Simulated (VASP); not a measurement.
# Where the states of TiC lie

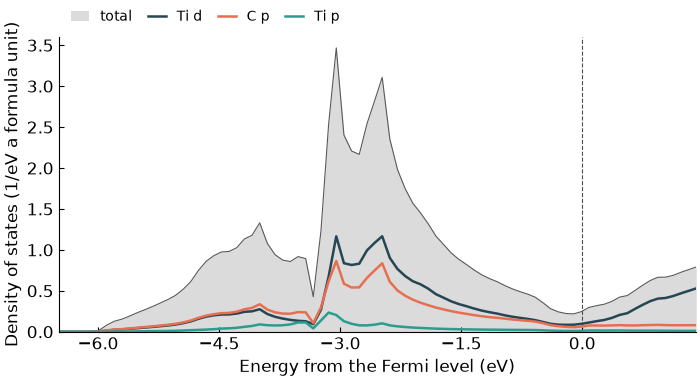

Khamrabaevite (TiC) in the cubic space group Fm3̄m, a = 4.265 Å. An LDA calculation by VASP (16 × 16 × 16 k-points). The cell was relaxed with LDA. Zero is the Fermi level.

At the Fermi level there are 0.25 states per eV and formula unit; within 0.3 eV of it the states are a mix of Ti d (40 %) and C p (25 %). From about −6.0 eV up to zero the filled states follow one another without a break and hold 6 electrons a formula unit. The run's other 10 electrons a formula unit lie deeper. The curves by orbital and the shares of the total count only what lies inside spheres round the atoms; the rest lies between them.

Measured cost: 9.4 s on 2 MPI ranks of Intel Xeon 6975P-C (Granite Rapids), shared host (VASP, SCF and DOS, LDA, TiC, 2 atoms, k-mesh 16×16×16, cutoff 520 eV).
